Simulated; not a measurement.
# VO2F (Cc): F_O (site 2), q = 0, part 2 of 2

How does the lattice of VO2F (Cc) respond to F_O (site 2) at charge 0, and which states lie at the filling edge? The model is a cell of 64 host atoms with 1 O taken out and 1 F put in.

Plane-wave PAW DFT, PBEsol; relaxation and single points of a defect supercell.

So far: Set-up; Relaxing the atoms, PBEsol.

## (3) Levels and charges at this geometry

Level of this step: plane-wave PAW DFT, PBEsol; single point of a neutral defect supercell on the structure relaxed with PBEsol.

Defect states can disperse in a cell of this size, so the energy is taken again at a 2×2×2 shifted mesh, on the relaxed structure. This run also reports how far each state near the gap is spread, and the spin density at the nuclei.

The sampling is now a 2×2×2 shifted mesh.

Contents of q0_M1.point/input.yaml:

```yaml
crystal:
  checkpoint: "../q0_M1.relax.run"
  host: checkpoint
basis:
  ecutwfc: 420
  xc_grid: 2
hamiltonian:
  xc: pbesol
kpoints:
  mp_grid: { grid: [2, 2, 2], shift: [0.5, 0.5, 0.5] }
magnetization:
  spin_polarized: true
  initial_magnetization: 1
  spin_locking: { lock_magnetization: hard }
scf:
  occupations: { method: fermi_dirac, width: 0.01 }
  max_iter: 60
output:
  forces: true
  eigenvalues: true
  charged_corrections:
    epsilon: [[5.36, 0.0, -1.05], [0.0, 4.78, 0.0], [-1.05, 0.0, 5.39]]
    static_epsilon: [[25.77, 0.0, -18.98], [0.0, 17.42, 0.0], [-18.98, 0.0, 27.15]]
    defect_position: [0.549728, 0.744735, 0.55482]
  eigenstates: { localisation: true }
  populations: true
  efg: {}
  band_densities: [{ bands: [v1, v1] }, { bands: [c1, c1] }]
  write_density: true
  write_potential: true
  volumetric_format: npy
  elf: true
checkpoint:
  read: "../q0_M1.relax.run"
  write: "../q0_M1.point.run"
  compress: false
  write_wavefunctions: false
  write_every: 100000
```

Started as:

```console
$ dft run input.yaml --threads 4 --pin off --max-ram 7536MiB --backend cpu --events-out ev --progress --plain --runs-dir out
```

Numbers of over 12 decimals in the logs are rounded to 6 here.

Log:

```text
[...]
crystal.checkpoint: the structure is that of <dir>, a `relax` run, at its step 14: its result, under pbesol at a charge of 0 e; 64 atoms read, 0 with a starting moment; crystal.structure_sha256 for this input is
[...]
Crystal: 64 atoms, lattice volume = 803.695 Å³
Basis set: ecut = 420 eV, 15709 PW (Γ), exchange–correlation on 144×144×144 points (8 copies of the dense FFT grid, shifted against one another)
Bands: 321, of which v1, the nominal top of the filled ones, is band 257 counted from 1 (256 counted from 0)
Symmetry: 1 space group operations
[...]
k-points: 4 of 8 (time reversal used)
[...]
Stability of the state it starts from, as read at its close in the collinear treatment: not read negative (Ritz values of 1 − χ₀K, real part plus size of imaginary part, from 0.97 to 1.0, by its mixing steps under no symmetry); [...]
Starting moments: Σ|m| = 1 μB on 64 of 64 sites; this step starts from the density that it was given
[...]
iter 1 solved again at ethr=2.04e-5 eV; its pass at ethr=3.10e-3 eV (dr2=1.05e-1 eV) is discarded
[...]
SCF iter  16: F=-77190.990726 eV  HF=-77190.990726 eV  |F-HF|=1.37e-9  |Δ(HF+E_count)|=   2.54e-8  Δρ=7.38e-7 (↑7.38e-7 ↓5.41e-7)  dr2=1.47e-8  dr2_m=6.07e-10  M=1.000 μB ∫|m|=1.442 μB  ethr=4.06e-12  ⟨swp⟩=6.6  Hψ=11505  notcnv=0
SCF 1 converged in 16 iterations: F = -77190.990726 eV  dr2 = 1.47e-8
[...]
SCF converged after 16 iterations
[...]
Magnetization: 1.0000 μB (257.0000 up, 256.0000 down)
Absolute magnetization: 1.4426 μB (∫|ρ↑−ρ↓|, with the PAW one-centre terms)
[...]
Per-site moments (μB) at R_I (Å): [(0.130925, 0.665197), (0.045462, 0.673399), (-0.016466, 0.665197), [... 61 left out ...]
Free energy (F): -77190.990726 eV
[...]
Internal energy: -77190.988491 eV  (E = F + TS)
E sigma→0 (E₀):  -77190.989609 eV
Entropy (-TS):   -0.002235 eV (-0.035 meV/atom)
Fermi energy:    5.368597 (↑ 5.384043, ↓ 4.524981) eV
[...]
--- Forces (eV/Å), atoms counted from 1 ---
  atom   1  V     -0.11308026    -0.04188243    -0.09113826
  atom   2  V     -0.09607495    -0.08555525    -0.02982087
  [... 11 atoms left out ...]
  atom  14  O      0.01643098    -0.08514600     0.08573321
  [... 2 atoms left out ...]
  atom  17  V     -0.09682651     0.01219107     0.04434075
  [... 5 atoms left out ...]
  atom  23  F      0.02148020    -0.00575535    -0.01173845
  [... 6 atoms left out ...]
  atom  30  O      0.04631313     0.00541771    -0.01186073
  [... 1 atom left out ...]
  atom  32  F      0.02245197    -0.00180361    -0.01901381
  [... 3 atoms left out ...]
  atom  36  O      0.03842405    -0.01646479    -0.02748495
  [... 21 atoms left out ...]
  atom  58  V     -0.11350355     0.18784838    -0.04507401
  [... 1 atom left out ...]
  atom  60  O      0.05721136    -0.07681572    -0.04391495
  atom  61  F      0.00641923    -0.02038120    -0.00661778
  [... 2 atoms left out ...]
  atom  64  F      0.03885361    -0.07624986    -0.03424440
  max |Σ_I F_I| component: 6.94e-5 eV/Å
--- PAW observables at the nuclei: V_zz in 10²¹ V/m², potentials from the cell's mean, atoms counted from 1 ---
  [... 26 lines on atoms farther from the defect left out ...]
  atom  14  O  V_zz =    -3.356130   η = 0.5722   by run symmetry: allowed
            electrostatic potential = -618.678954 V   contact ρ = 2145.522047 e/Å³   contact ρ_s (e/Å³): all electrons -0.029358, valence -0.033780
  [... 4 lines on atoms farther from the defect left out ...]
  atom  17  V  V_zz =    -3.830175   η = 0.5078   by run symmetry: allowed
[...]
atom  23  F  V_zz =   +11.641609   η = 0.2056   by run symmetry: allowed
[...]
atom  30  O  V_zz =    -4.960073   η = 0.3557   by run symmetry: allowed
[...]
atom  32  F  V_zz =   +11.680073   η = 0.2359   by run symmetry: allowed
[...]
atom  36  O  V_zz =    -5.164855   η = 0.2715   by run symmetry: allowed
[...]
atom  58  V  V_zz =    -3.298840   η = 0.8105   by run symmetry: allowed
[...]
atom  60  O  V_zz =    -3.037792   η = 0.8022   by run symmetry: allowed
[...]
atom  61  F  V_zz =   +10.743524   η = 0.1133   by run symmetry: allowed
[...]
atom  64  F  V_zz =   +12.231224   η = 0.0538   by run symmetry: allowed
[...]
--- Band table (eV; the first three rows and the last of 8) ---
[...]
[... further k-points left out ...]
--- Löwdin populations: 64 sites ---
  site symbol       q [e]    m [muB]
     0      V     11.6000     0.2069
     1      V     11.5999     0.0723
  [... 11 atoms left out ...]
    13      O      6.4213    -0.0039
  [... 2 atoms left out ...]
    16      V     11.5785     0.0012
  [... 5 atoms left out ...]
    22      F      7.4540    -0.0001
  [... 6 atoms left out ...]
    29      O      6.4586    -0.0003
  [... 1 atom left out ...]
    31      F      7.4485    -0.0002
  [... 3 atoms left out ...]
    35      O      6.4598    -0.0002
  [... 21 atoms left out ...]
    57      V     11.5464     0.1126
  [... 1 atom left out ...]
    59      O      6.4294    -0.0093
    60      F      7.4252    -0.0003
  [... 2 atoms left out ...]
    63      F      7.4693     0.0010
  spilling = 0.003012 (of n_electrons = 513.000000)
--- Band densities, each state counted as filled ---
  window                                       electrons  max residual (eV)  cut levels
  bands: [v1, v1]                    1.000000 + 1.000000             3.1e-5           0
  bands: [c1, c1]                    1.000000 + 1.000000             1.5e-5           0
```

It took 3.6 min on 4 threads of Arm Neoverse V2, shared host; peak memory 5.1 GiB; 14 min of CPU time.

The column dr2 measures how far the density is from self-consistency, as an energy; F and HF (Harris–Foulkes) agree once it is small.

Under PBEsol at a 2×2×2 shifted mesh the largest force component on this structure is 0.19 eV/Å, so it isn't at rest in these settings.

States next to the filling edge at the first k-point, on the run's own zero (eigenstates.tsv). The participation number counts the atoms that a state is spread over, of 64; bands count from 0.

```tsv
spin	band	energy (eV)	occupation	participation	largest share on	share
down	250	3.322	1.00	26.7	O46	0.09
down	251	3.360	1.00	21.2	O52	0.08
down	252	3.409	1.00	21.3	O5	0.10
down	253	3.453	1.00	22.8	O12	0.09
down	254	3.483	1.00	14.4	O54	0.11
down	255	3.515	1.00	29.0	O6	0.06
down	256	5.384	0.00	11.0	V10	0.15
down	257	5.431	0.00	11.9	V18	0.16
down	258	5.554	0.00	11.7	V42	0.14
down	259	5.785	0.00	7.0	V41	0.27
down	260	5.926	0.00	11.5	V58	0.23
up	251	3.372	1.00	20.5	O52	0.10
up	252	3.418	1.00	20.1	O54	0.10
up	253	3.462	1.00	21.4	O62	0.09
up	254	3.478	1.00	15.4	O54	0.12
up	255	3.527	1.00	25.6	O6	0.08
up	256	5.125	1.00	12.0	V50	0.14
up	257	5.426	0.01	11.7	V18	0.16
up	258	5.550	0.00	11.6	V42	0.14
up	259	5.638	0.00	12.5	V10	0.14
up	260	5.760	0.00	7.5	V58	0.26
up	261	5.891	0.00	7.8	V58	0.29
```

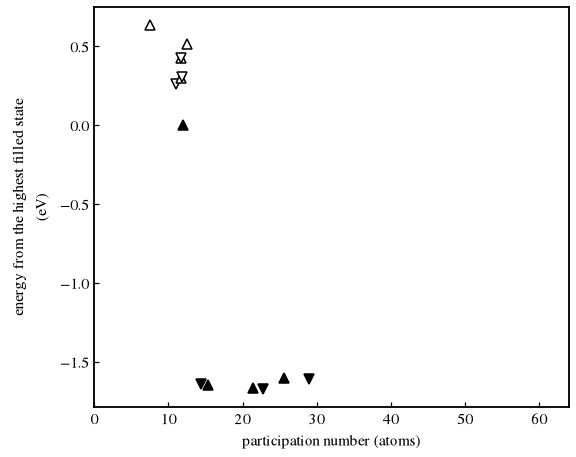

States next to the filling edge at the first k-point: energy against spread. Filled marks are occupied, open marks empty; triangles up and down are the spins.

Under PBEsol at the first k-point of a 2×2×2 shifted mesh, the highest filled state is spin up, spread over 12 of 64 atoms, and the lowest empty one, 0.26 eV above it, is spin down, spread over 11 of 64 atoms.

Valence electrons by atom (Löwdin), nearest atoms first, with the excess over far atoms of the same element, which can also hold differences between inequivalent host sites (the log counts sites from 0):

```tsv
atom	distance from the centre (Å)	electrons	excess
F61	0.15	7.425	-0.033
V58	1.90	11.546	-0.042
V17	2.25	11.578	-0.010
F32	2.60	7.448	-0.010
F23	2.62	7.454	-0.004
O14	2.63	6.421	-0.005
O60	2.64	6.429	0.003
O30	2.68	6.459	0.032
```

The largest moments in the atoms' spheres: V50 0.18, V9 0.17, V1 0.13, V58 0.08, V10 0.06, V49 0.05 μB.

Isotropic hyperfine couplings from the contact spin densities (Fermi contact term with core polarisation, no dipolar part), the largest:

```tsv
atom	isotope	distance from the centre (Å)	contact spin density (e/Å³)	A (MHz)
V50	51V	5.40	-0.304	-53.1
V9	51V	4.16	-0.293	-51.2
V1	51V	4.18	-0.226	-39.3
V58	51V	1.90	-0.110	-19.2
V10	51V	5.01	-0.0998	-17.4
V49	51V	3.80	-0.0918	-16.0
V57	51V	3.78	-0.0807	-14.1
V2	51V	6.08	-0.0675	-11.8
O6	17O	4.42	-0.0796	7.2
O52	17O	4.58	-0.0684	6.1
```

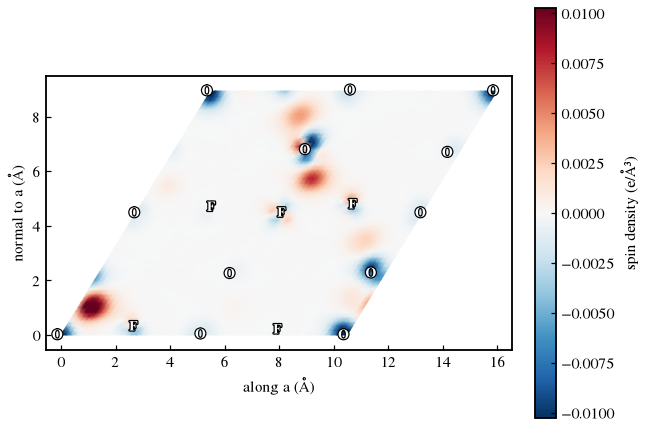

Spin density in the ab plane at fractional z = 0.555, through the centre, with atoms of O and F within 0.45 Å of it.

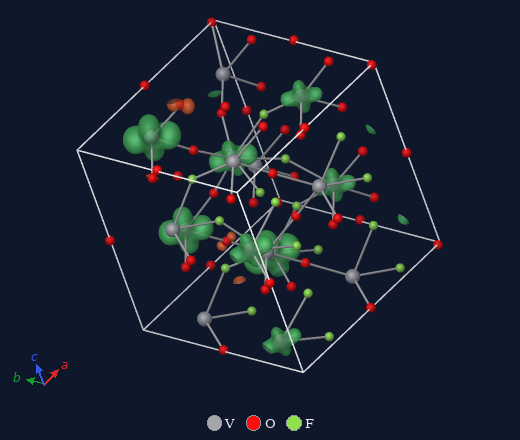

Surfaces of spin density = ±0.042 e/Å³, which hold about 50 % of the integral of its size. The two colours are the two signs. Bonds to atoms that aren't drawn are left out.

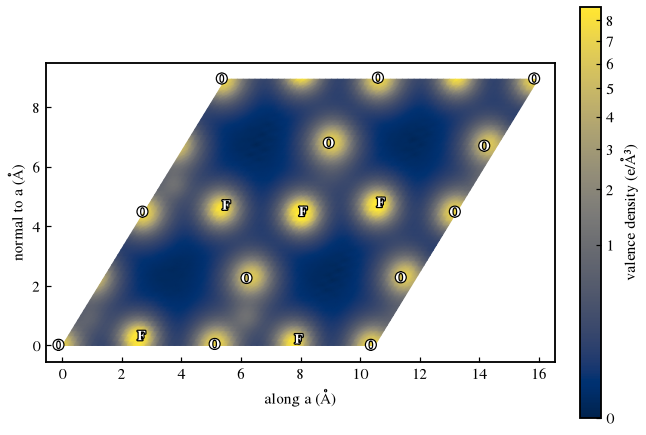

Valence density in the ab plane at fractional z = 0.555, through the centre, with atoms of O and F within 0.45 Å of it. It is the smooth field of the valence electrons, not physical close to the nuclei. The colour scale is stretched toward low values.

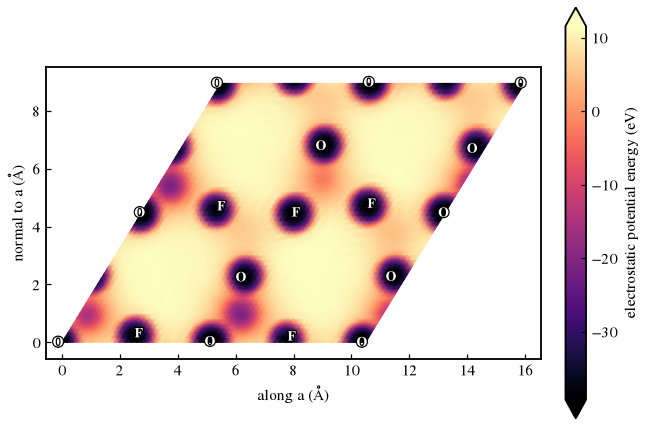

Electrostatic potential energy in the ab plane at fractional z = 0.555, through the centre, with atoms of O and F within 0.45 Å of it. With pseudopotentials it is smooth inside the atoms' cores, unlike the true potential.

## (4) Outcome

* charge: 0
* total moment: 1.00 μB, locked in the input
* energy gained in the first finished relaxation of this state as set up: 3.46 eV, from the randomly displaced start
* largest displacement from the ideal sites: 0.32 Å
* neighbours of F61: V 1.81, V 2.38, F 2.57, F 2.59, O 2.61, O 2.61 Å
* move of F61 off its site: 0.15 Å
* highest filled state at the first k-point: spin up, spread over 12 of 64 atoms
* lowest empty state at the first k-point: 0.26 eV above it, spin down, spread over 11 of 64 atoms
* largest moment in an atom's sphere: 0.18 μB on V50; 1 other comes within a tenth of that

In words: At charge 0 the cell relaxes by 3.46 eV from its start (a figure that depends in part on that start) in its first finished relaxation; after the last one (PBEsol) atoms stand up to 0.32 Å from the ideal sites; at the first k-point the highest filled state is spread over 12 of 64 atoms and the lowest empty one lies 0.26 eV above it. The energy fell by 3.457 eV from the randomly displaced start; against the sites as typed, V58 ends farthest off, by 0.32 Å, once the mean shift is taken out. Limits: PBEsol makes the gap too small and tends to spread out bound carriers; force components of up to 0.19 eV/Å remain in a run at the final settings.

[Logs are printed without paths, hosts, clocks, repeated set-up lines and the standing remarks that a program may print on its own settings, such as how far it seeks lower states.]

[Hosts, paths, dates, database ids (printed as entryN), source tags and the programs' standing remarks are cut or masked in the printed files.]

[A defect's name tells the site on which it was built; relaxed atoms can leave that site.]

[For some hosts the program warned that the k-mesh of the response run may be too coarse for force constants and the static dielectric constant; such warnings are not shown here.]
